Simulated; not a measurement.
**GaAs: single point**

Aim: for GaAs, one run (single point).

Program: the unnamed code. Level of theory: DFT HSE06, spin-orbit coupling, plane waves, PAW. These are calculated values, not measurements.

**The experiment to reproduce.**

“Evidence of valence band perturbations in GaAsN/GaAs(001): A combined variable-angle spectroscopic ellipsometry and modulated photoreflectance investigation”, 2008, arxiv:0805.2212 reports, for a bulk crystal of GaAs at 300 K: band gap 1.418 ± 0.005 eV (direct).

The results are compared with them further down.

### Step 1. The system as given

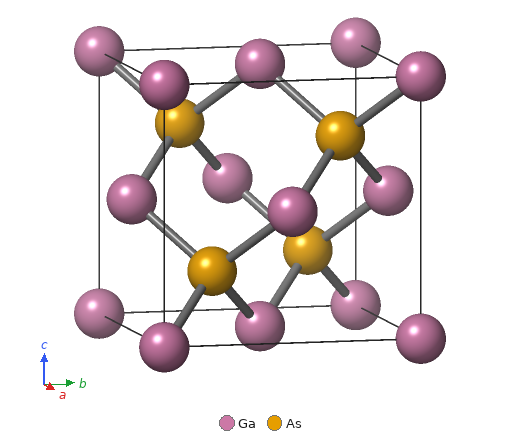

The starting structure, seen slightly off an axis (gallium pink, arsenic amber). Atoms on the faces are drawn again on the opposite ones. The cell drawn here is the conventional one.

Coordinates:

```
Ga As
1.0
     0.00000    2.82650    2.82650
     2.82650    0.00000    2.82650
     2.82650    2.82650    0.00000
Ga As
1 1
Direct
  0.00000 0.00000 0.00000
  0.25000 0.25000 0.25000
```

### Step 2. Single point: GaAs

The input, input.yaml:

```yaml
crystal:
  lattice:
    - [0.0, 2.8265, 2.8265]
    - [2.8265, 0.0, 2.8265]
    - [2.8265, 2.8265, 0.0]
  atoms:
    - { symbol: Ga, position: [0.0, 0.0, 0.0] }
    - { symbol: As, position: [0.25, 0.25, 0.25] }
scf:
  occupations: { method: gaussian, width: 0.01 }
  n_extra_bands: 8
output:
  eigenvalues: true
  eigenstates:
    kpoints:
      - [0, 0, 0]
      - [0.5, 0.5, 0.5]
      - [0.5, 0.5, 0]
      - [0.01, 0.01, 0]
      - [0.02, 0.02, 0]
    e_range: [-5, 5]
  write_density: true
  write_potential: true
  elf: true
  volumetric_format: npy
hamiltonian:
  xc: hse06
  pseudopotentials: { kind: paw_fr }
kpoints:
  mp_grid: { grid: [6, 6, 6] }
magnetization:
  noncollinear: true
  spin_orbit: true
```

Command:

```bash
dft run input.yaml --threads 12 --pin off --max-ram 24576MiB --backend cpu --events-out ev --progress --plain --runs-dir out
```

Output:

```text
Warning: RAYON_NUM_THREADS=12 ignored (pool sized by the plan → 12); use --threads N
scf.n_extra_bands = 8 over 28 filled bands (N_el = 28.0): the run solves 36 bands
Engine: dft, x86_64-unknown-linux-gnu
Pseudopotentials: kind: paw_fr
Pseudopotential: Ga, paw_fr, valence charge 13, recommended cutoff 420 eV (normal), Ga.paw#standard-fr
Pseudopotential: As, paw_fr, valence charge 15, recommended cutoff 420 eV (normal), As.paw#standard-fr
Functional definition: HSE06
  parameter a = 0.25
  parameter omega = 0.11/bohr
  exchange = pbe_x - a*pbe_x_sr(omega) + a*exact_x_sr(omega)
  correlation = pbe_c
non-collinear run that drives no moment, with spin-orbit: no starting moment large enough to seed its density (crystal.atoms[].spin), no starting occupations that ask for one, no magnetisation constraint and no magnetic field, so the semilocal B_xc is pinned to zero
Crystal: 2 atoms, lattice volume = 45.162 Å³
Basis set: ecut = 420 eV, 893 PW (Γ)
Bands: 36, of which v1, the nominal top of the filled ones, is band 28 counted from 1 (27 counted from 0)
Symmetry: 24 space group operations + 24 with time reversal
Magnetic group: BNS 216.75 (UNI 1577), of the structure as read, at distance tolerance 3.6e-5 Å
k-points: 16 of 216 (time reversal used)
Projection manifold: j_resolved (fully-relativistic pseudo-atomic orbitals)
Non-local potential: Ga, projectors of the file, l = 0: 2, l = 1: 4, l = 2: 6, l = 3: 2
Non-local potential: As, projectors of the file, l = 0: 2, l = 1: 4, l = 2: 6, l = 3: 2
PAW form: soft (Blöchl's): semilocal exchange-correlation on the pseudo side does not see the compensation charge
PAW frozen core: Ga, regenerated for the run's functional, and the local potential with it (the file was generated under x = pbe(κ = 0.804, μ = 0.2195149727645171), c = pbe(β = 0.06672455060314922))
PAW frozen core: As, regenerated for the run's functional, and the local potential with it (the file was generated under x = pbe(κ = 0.804, μ = 0.2195149727645171), c = pbe(β = 0.06672455060314922))
PAW one-centre angular grid: Ga, 590 points (default); XC on 96 Gauss nodes
PAW one-centre angular grid: As, 590 points (default); XC on 187 of its mesh's 2695 points in the sphere
Initial density: superposition of atomic densities (chi_scale 0.1, normalization cell, long waves kept (reshape's long-wave potential 0.00 eV rms))
Initial wavefunctions: pseudopotential atomic-orbital guess
Functional: x = pbe(κ = 0.804, μ = 0.2195149727645171), c = pbe(β = 0.06672455060314922), warm-up for x = pbe(κ = 0.804, μ = 0.2195149727645171) + 0.25 (exact − pbe) at short range (hse, ω = 0.20786987370883472 Å⁻¹), c = pbe(β = 0.06672455060314922); HSE06 as pw.x's `hse` composes it (authors' and Libxc's form: `xc: wpbeh`)
SCF iter   1: F=—  HF=-8639.955972 eV  |F-HF|=—  |Δ(HF+E_count)|=         —  Δρ=3.67e-2  dr2=3.60e-1  dr2_m=0.00e0 (ungated)  ethr=1.00e-1  |M|=0.00e0 ∫|m|=0.00e0 μB  |m|>n=0.0e0 m-floor=0.0e0 τ_xc=0.0e0  β_m=0.30  ⟨swp⟩=4.8  Hψ=1977  notcnv=0
preconditioner: auto → none  [insulator: Δε(μ)=0.386 eV  Ē_g=15.763 eV  σ=0.010 eV  W_gap=1.00  n_scr=14 (ndim 8)  ℏωp=23.4 eV  f_vac=0.001  D(μ)=0.00/eV (n_scr^D=0)]
SCF iter   2: F=—  HF=-8640.051837 eV  |F-HF|=—  |Δ(HF+E_count)|=   9.59e-2  Δρ=2.65e-2  dr2=2.03e-1  dr2_m=0.00e0 (ungated)  ethr=1.29e-3  |M|=0.00e0 ∫|m|=0.00e0 μB  |m|>n=0.0e0 m-floor=0.0e0 τ_xc=0.0e0  β_m=0.65  ⟨swp⟩=4.4  Hψ=1515  notcnv=0  defer=2
iter 3 solved again at ethr=6.03e-5 eV; its pass at ethr=7.27e-4 eV (dr2=1.69e-2 eV) is discarded
SCF iter   3: F=—  HF=-8640.030472 eV  |F-HF|=—  |Δ(HF+E_count)|=   2.14e-2  Δρ=7.03e-3  dr2=1.72e-2  dr2_m=0.00e0 (ungated)  ethr=6.03e-5  |M|=0.00e0 ∫|m|=0.00e0 μB  |m|>n=0.0e0 m-floor=0.0e0 τ_xc=0.0e0  β_m=0.54  ⟨swp⟩=2.7  Hψ=2501  notcnv=0  defer=2
SCF iter   4: F=—  HF=-8640.023152 eV  |F-HF|=—  |Δ(HF+E_count)|=   7.32e-3  Δρ=2.78e-3  dr2=3.30e-3  dr2_m=0.00e0 (ungated)  ethr=6.03e-5  |M|=0.00e0 ∫|m|=0.00e0 μB  |m|>n=0.0e0 m-floor=0.0e0 τ_xc=0.0e0  β_m=0.70  ⟨swp⟩=3.1  Hψ=1318  notcnv=0  defer=1
SCF iter   5: F=—  HF=-8640.022439 eV  |F-HF|=—  |Δ(HF+E_count)|=   7.13e-4  Δρ=1.11e-3  dr2=3.18e-4  dr2_m=0.00e0 (ungated)  ethr=1.18e-5  |M|=0.00e0 ∫|m|=0.00e0 μB  |m|>n=0.0e0 m-floor=0.0e0 τ_xc=0.0e0  β_m=0.76  ⟨swp⟩=3.5  Hψ=1357  notcnv=0  defer=2
SCF iter   6: F=-8640.022410 eV  HF=-8640.022412 eV  |F-HF|=1.36e-6  |Δ(HF+E_count)|=   2.76e-5  Δρ=9.87e-5  dr2=3.38e-6  dr2_m=0.00e0 (ungated)  ethr=1.13e-6  |M|=0.00e0 ∫|m|=0.00e0 μB  |m|>n=0.0e0 m-floor=0.0e0 τ_xc=0.0e0  ⟨swp⟩=3.3  Hψ=1513  notcnv=0  defer=2
SCF 1 stopped early in 6 iterations: F = -8640.022410 eV  dr2 = 3.38e-6
Projection manifold: j_resolved (fully-relativistic pseudo-atomic orbitals)
Initial density: handed on by an earlier stage of this run
Initial wavefunctions: those handed on with the density
Functional: x = pbe(κ = 0.804, μ = 0.2195149727645171) + 0.25 (exact − pbe) at short range (hse, ω = 0.20786987370883472 Å⁻¹), c = pbe(β = 0.06672455060314922); HSE06 as pw.x's `hse` composes it (authors' and Libxc's form: `xc: wpbeh`)
Exchange kernel: α = 0.2500, screened, ω = 0.2079 Å⁻¹, Wigner–Seitz truncation, v(0) = 1046.6309 eV·Å³, q-mesh 6×6×6, nearest image of the exchange supercell L = 23.98 Å, pair-density grid 15×15×15, without the augmentation charges, whose exchange is taken in its separable form by FFT convolution over the k-point mesh (sized by the pseudopotential files, 24×24×24 at the most), smooth part of the exact exchange by density-matrix convolution
Frozen-core exchange: fock
SCF iter   1: F=—  HF=-8640.248764 eV  |F-HF|=—  |Δ(HF+E_count)|=         —  Δρ=1.30e-2  dr2=2.92e-2  dr2_m=0.00e0 (ungated)  ethr=1.21e-7  |M|=0.00e0 ∫|m|=0.00e0 μB  |m|>n=0.0e0 m-floor=0.0e0 τ_xc=0.0e0  β_m=0.30  ⟨swp⟩=7.1  Hψ=3037  notcnv=0
preconditioner: auto → none  [insulator: Δε(μ)=1.196 eV  Ē_g=18.200 eV  σ=0.010 eV  W_gap=1.00  n_scr=14 (ndim 8)  ℏωp=23.4 eV  f_vac=0.077  D(μ)=0.00/eV (n_scr^D=0)]
SCF iter   2: F=—  HF=-8640.233769 eV  |F-HF|=—  |Δ(HF+E_count)|=   1.50e-2  Δρ=5.62e-3  dr2=1.29e-2  dr2_m=0.00e0 (ungated)  ethr=1.21e-7  |M|=0.00e0 ∫|m|=0.00e0 μB  |m|>n=0.0e0 m-floor=0.0e0 τ_xc=0.0e0  β_m=0.38  ⟨swp⟩=5.0  Hψ=2376  notcnv=0
SCF iter   3: F=—  HF=-8640.229353 eV  |F-HF|=—  |Δ(HF+E_count)|=   4.42e-3  Δρ=2.69e-3  dr2=1.96e-3  dr2_m=0.00e0 (ungated)  ethr=1.21e-7  |M|=0.00e0 ∫|m|=0.00e0 μB  |m|>n=0.0e0 m-floor=0.0e0 τ_xc=0.0e0  β_m=0.56  ⟨swp⟩=4.0  Hψ=2178  notcnv=0
SCF iter   4: F=—  HF=-8640.238656 eV  |F-HF|=—  |Δ(HF+E_count)|=   9.30e-3  Δρ=1.53e-3  dr2=5.83e-4  dr2_m=0.00e0 (ungated)  ethr=1.21e-7  |M|=0.00e0 ∫|m|=0.00e0 μB  |m|>n=0.0e0 m-floor=0.0e0 τ_xc=0.0e0  β_m=0.56  ⟨swp⟩=4.5  Hψ=2230  notcnv=0
SCF iter   5: F=—  HF=-8640.238476 eV  |F-HF|=—  |Δ(HF+E_count)|=   1.80e-4  Δρ=4.38e-4  dr2=1.03e-4  dr2_m=0.00e0 (ungated)  ethr=1.21e-7  |M|=0.00e0 ∫|m|=0.00e0 μB  |m|>n=0.0e0 m-floor=0.0e0 τ_xc=0.0e0  β_m=0.58  ⟨swp⟩=4.0  Hψ=1954  notcnv=0
SCF iter   6: F=—  HF=-8640.238449 eV  |F-HF|=—  |Δ(HF+E_count)|=   2.67e-5  Δρ=1.82e-4  dr2=2.91e-5  dr2_m=0.00e0 (ungated)  ethr=1.21e-7  |M|=0.00e0 ∫|m|=0.00e0 μB  |m|>n=0.0e0 m-floor=0.0e0 τ_xc=0.0e0  β_m=0.63  ⟨swp⟩=3.0  Hψ=1136  notcnv=0
SCF iter   7: F=-8640.238567 eV  HF=-8640.238572 eV  |F-HF|=5.51e-6  |Δ(HF+E_count)|=   1.23e-4  Δρ=1.65e-4  dr2=8.17e-6  dr2_m=0.00e0 (ungated)  ethr=4.48e-8  |M|=0.00e0 ∫|m|=0.00e0 μB  |m|>n=0.0e0 m-floor=0.0e0 τ_xc=0.0e0  ⟨swp⟩=4.1  Hψ=1702  notcnv=0
SCF 2 stopped early in 7 iterations: F = -8640.238567 eV  dr2 = 8.17e-6
hybrid outer 1: dexx = +1.056e-2 eV, tail = 8.46e-5 eV
Projection manifold: j_resolved (fully-relativistic pseudo-atomic orbitals)
Exchange kernel: α = 0.2500, screened, ω = 0.2079 Å⁻¹, Wigner–Seitz truncation, v(0) = 1046.6309 eV·Å³, q-mesh 6×6×6, nearest image of the exchange supercell L = 23.98 Å, pair-density grid 15×15×15, without the augmentation charges, whose exchange is taken in its separable form by FFT convolution over the k-point mesh (sized by the pseudopotential files, 24×24×24 at the most), smooth part of the exact exchange by density-matrix convolution
Frozen-core exchange: fock
SCF iter   1: F=—  HF=-8640.238686 eV  |F-HF|=—  |Δ(HF+E_count)|=         —  Δρ=5.67e-5  dr2=9.42e-7  dr2_m=0.00e0 (ungated)  ethr=1.51e-6  |M|=0.00e0 ∫|m|=0.00e0 μB  |m|>n=0.0e0 m-floor=0.0e0 τ_xc=0.0e0  β_m=0.30  ⟨swp⟩=3.4  Hψ=1244  notcnv=0
preconditioner: auto → none  [insulator: Δε(μ)=1.303 eV  Ē_g=18.028 eV  σ=0.010 eV  W_gap=1.00  n_scr=14 (ndim 8)  ℏωp=23.4 eV  f_vac=0.079  D(μ)=0.00/eV (n_scr^D=0)]
SCF iter   2: F=—  HF=-8640.238690 eV  |F-HF|=—  |Δ(HF+E_count)|=   3.75e-6  Δρ=4.16e-5  dr2=4.88e-7  dr2_m=0.00e0 (ungated)  ethr=2.31e-9  |M|=0.00e0 ∫|m|=0.00e0 μB  |m|>n=0.0e0 m-floor=0.0e0 τ_xc=0.0e0  β_m=0.30  ⟨swp⟩=4.1  Hψ=2001  notcnv=0  defer=2
SCF iter   3: F=—  HF=-8640.238690 eV  |F-HF|=—  |Δ(HF+E_count)|=   1.33e-7  Δρ=3.02e-5  dr2=2.10e-7  dr2_m=0.00e0 (ungated)  ethr=1.53e-9  |M|=0.00e0 ∫|m|=0.00e0 μB  |m|>n=0.0e0 m-floor=0.0e0 τ_xc=0.0e0  β_m=0.57  ⟨swp⟩=3.0  Hψ=1138  notcnv=0
iter 4 solved again at ethr=1.57e-11 eV; its pass at ethr=5.39e-10 eV (dr2=4.40e-9 eV) is discarded
SCF iter   4: F=-8640.238690 eV  HF=-8640.238690 eV  |F-HF|=2.02e-9  |Δ(HF+E_count)|=   2.06e-9  Δρ=5.44e-6  dr2=1.70e-8  dr2_m=0.00e0 (ungated)  ethr=1.57e-11  |M|=0.00e0 ∫|m|=0.00e0 μB  |m|>n=0.0e0 m-floor=0.0e0 τ_xc=0.0e0  ⟨swp⟩=4.1  Hψ=2708  notcnv=0
eigensolver tolerance schedule calibrated: the retry pair's looser diagonalisation under-reported the residual by θ = 0.22 (0.15/decade); ethr = c·dr2/N_el runs at the constant in force after the calibration composes with the one it found (an armed cap, an earlier calibration), c = 4.7e-2
SCF 3 converged in 4 iterations: F = -8640.238690 eV  dr2 = 1.70e-8
hybrid outer 2: dexx = +1.811e-6 eV, tail = 7.88e-8 eV, Δε = 2.75e-3 eV (about 1.29e-4 eV left of the loop's levels)
NSCF: frozen V_eff on 5 k-points
hybrid SCF converged: 2 outer / 11 inner (+6 warm-up), last move |dexx| = 1.81e-6 eV, tail = 7.88e-8 eV
Magnetization: |M| = 0.0000 μB,  M = (+0.0000, +0.0000, +0.0000) μB
Absolute magnetization: 0.0000 μB (∫|m|)
  site 0: m = (+0.0000, +0.0000, +0.0000) μB, |m| = 0.0000 μB  (R = 1.01 Å)
  site 1: m = (+0.0000, +0.0000, +0.0000) μB, |m| = 0.0000 μB  (R = 1.01 Å)
Free energy (F): -8640.238690 eV
Frozen-core exchange: fock
Harris-Foulkes:  -8640.238690 eV  (|F-HF|=2.02e-9)
Internal energy: -8640.238690 eV  (E = F + TS)
E sigma→0 (E₀):  -8640.238690 eV
Fermi energy:    8.557168 eV
--- Per-component energies (eV) ---
  E_band       = -387.250290
  E_kinetic    = 217.796351
  E_local      = -3919.318830  (includes V_loc(G=0)·N_el)
  E_nonlocal   = -244.267442
  E_hartree    = 1979.395268
  E_xc         = -119.393889
  E_vxc        = -110.012835  (∫ρ·V_xc dr)
  E_exx        = -109.346613  (= α·E_x^exact, valence–valence)
  E_paw        = -3745.394903  (= ΣΔE_a)
  E_vpaw       = -71.545733  (= ΣTr[D̂ρ^β])
  E_aug_tail   = -0.000141  (compensation charges beyond the density's cutoff)
  E_ewald      = -2699.061965
  E_core_change = -0.646524  (= ΣΔE_core)
  E_smearing   = -0.000000  (= −TS)
  E_closure    = 0.000000  (closes the sum)
  Σ components = -8640.238690   (vs F -8640.238690, Δ=0.00e0)
--- Band table (eV; the first three rows and the last of 16) ---
  k-point 0: bands = ["-31.1977", "-31.1977", "-31.1977", "-31.1977", "-30.4566", "-30.4566", "-30.4496", "-30.4496", "-30.4496", "-30.4496", "-9.8973", "-9.8973", "-9.8973", "-9.8973", "-9.4526", "-9.4526", "-9.3984", "-9.3984", "-9.3984", "-9.3984", "-6.1730", "-6.1730", "7.5401", "7.5401", "7.9053", "7.9053", "7.9053", "7.9053", "9.2090", "9.2090", "12.1911", "12.1911", "12.3815", "12.3815", "12.3815", "12.3815"]
  k-point 1: bands = ["-31.1977", "-31.1977", "-31.1975", "-31.1975", "-30.4565", "-30.4565", "-30.4496", "-30.4496", "-30.4494", "-30.4494", "-9.8998", "-9.8998", "-9.8987", "-9.8934", "-9.4534", "-9.4534", "-9.4037", "-9.4037", "-9.3974", "-9.3915", "-5.8282", "-5.8282", "4.9895", "4.9895", "7.2653", "7.2653", "7.4963", "7.4995", "10.2422", "10.2422", "12.8375", "12.8375", "12.9678", "12.9690", "13.3320", "13.3320"]
  k-point 2: bands = ["-31.1976", "-31.1975", "-31.1972", "-31.1972", "-30.4561", "-30.4561", "-30.4496", "-30.4496", "-30.4490", "-30.4489", "-9.9057", "-9.9057", "-9.8965", "-9.8912", "-9.4537", "-9.4537", "-9.4134", "-9.4134", "-9.3890", "-9.3832", "-4.9262", "-4.9262", "1.9849", "1.9849", "6.6722", "6.6722", "6.8982", "6.9009", "9.7806", "9.7806", "13.2743", "13.2743", "13.3746", "13.3754", "16.0564", "16.0564"]
  k-point 15: bands = ["-31.1973", "-31.1972", "-31.1970", "-31.1969", "-30.4558", "-30.4556", "-30.4491", "-30.4491", "-30.4490", "-30.4489", "-9.9397", "-9.9094", "-9.8792", "-9.8721", "-9.4915", "-9.4324", "-9.4041", "-9.4006", "-9.3897", "-9.3825", "-3.3781", "-3.3733", "0.5286", "0.5797", "4.0820", "4.2026", "4.3152", "4.3539", "11.7411", "11.7776", "12.0114", "12.0942", "15.9014", "15.9625", "16.1937", "16.2677"]
```

Run time: 2.9 min. Hardware: 12 threads of Intel Xeon at 2.50GHz (Skylake/Cascade Lake), shared host; peak memory 2.7 GiB.

The maps below are laid out on this run's own conventional cell (a, b, c = 5.653, 5.653, 5.653 Å).

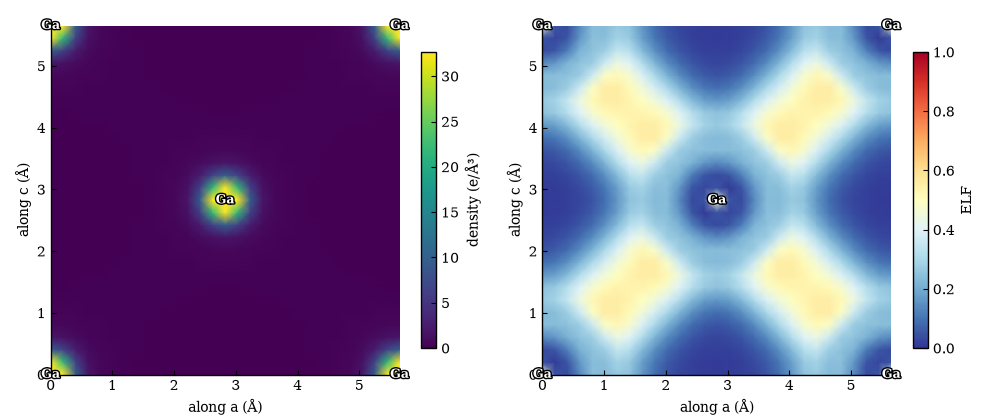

Density (left) and ELF (right) in a lattice plane of the grid's cell (edges 5.65 and 5.65 Å, at 0.000 of the third edge), which holds Ga. Only atoms in the plane are labelled; the density scale stops at 32.67 e/Å³. Both are smooth fields of the valence electrons: close to the nuclei they are not physical.

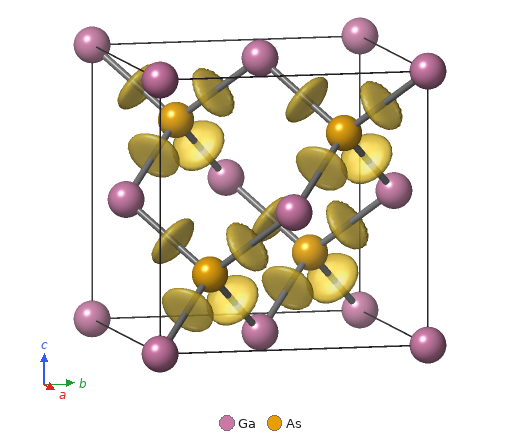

Surface of ELF = 0.75, drawn in one cell.

The highest ELF values outside the cores: 0.81 on the As–Ga line, 1.0 Å from As.

### Step 3. The runs side by side

| step | volume (Å³/atom) | pressure (GPa) | energy (eV) | gap on the mesh (eV) | time |
| --- | --- | --- | --- | --- | --- |
| 2 | 22.58 | n/a | -8640.239 | 1.30 | 2.9 min |

**Reading.** Against the measured gap of GaAs, 1.418 eV (direct; 300 K; “Evidence of valence band perturbations in GaAsN/GaAs(001): A combined variable-angle spectroscopic ellipsometry and modulated photoreflectance investigation”, 2008, arxiv:0805.2212), the calculated 1.30 eV is off by -0.11 eV. 3 values of this kind are on record (1.412 to 1.51 eV); this one was drawn at random among those near their median, those with a stated uncertainty first. It is a Kohn-Sham gap, without temperature or zero-point motion.
